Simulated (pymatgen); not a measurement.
# CsCaF₃: X-ray and neutron lines compared

CsCaF₃, cubic, space group Pm3̄m (No. 221), a = 4.521 Å (computed by DFT). The two patterns below are simulations from the same structure, for Cu Kα radiation (1.5418 Å) and neutrons of 1.494 Å (without magnetic scattering). The axis d doesn’t depend on the wavelength, so lines of the same planes stand at the same place.

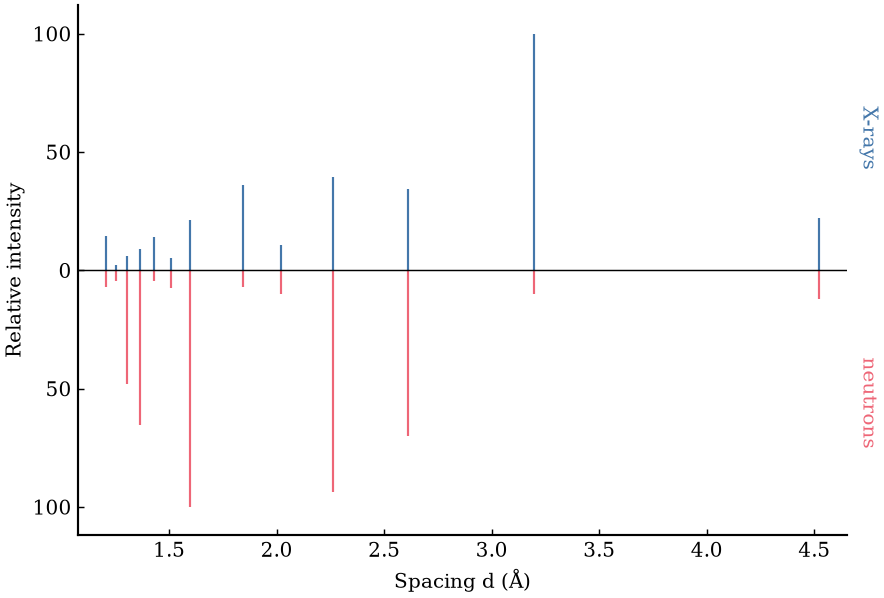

In the range that both cover, (110) (d = 3.196 Å) is the strongest line with X-rays and (220) (d = 1.598 Å) with neutrons. (220) goes from 21 % with X-rays to 100 % with neutrons. (110) goes from 100 % with X-rays to 10 % with neutrons. X-rays scatter from electrons, so Cs with 55 of them outweighs F with 9, and the atoms' scattering falls off towards small d. Neutrons scatter from nuclei, without such a fall-off, and with scattering lengths that have nothing to do with the number of electrons: 5.4 fm for Cs, 4.7 fm for Ca and 5.7 fm for F. The X-ray pattern was computed with B factors of 1.2 to 1.9 Å², the neutron pattern with the atoms at rest. Both patterns are scaled to their strongest line in the range shown; lines under about 0.5 % are missing.

Wall times of the underlying runs (pymatgen, CsCaF3), all on 1 thread of Arm Neoverse V1, shared host:

| run | wall time |
| --- | --- |
| X-ray powder pattern | 1.5 s |
| neutron powder pattern | 1.6 s |
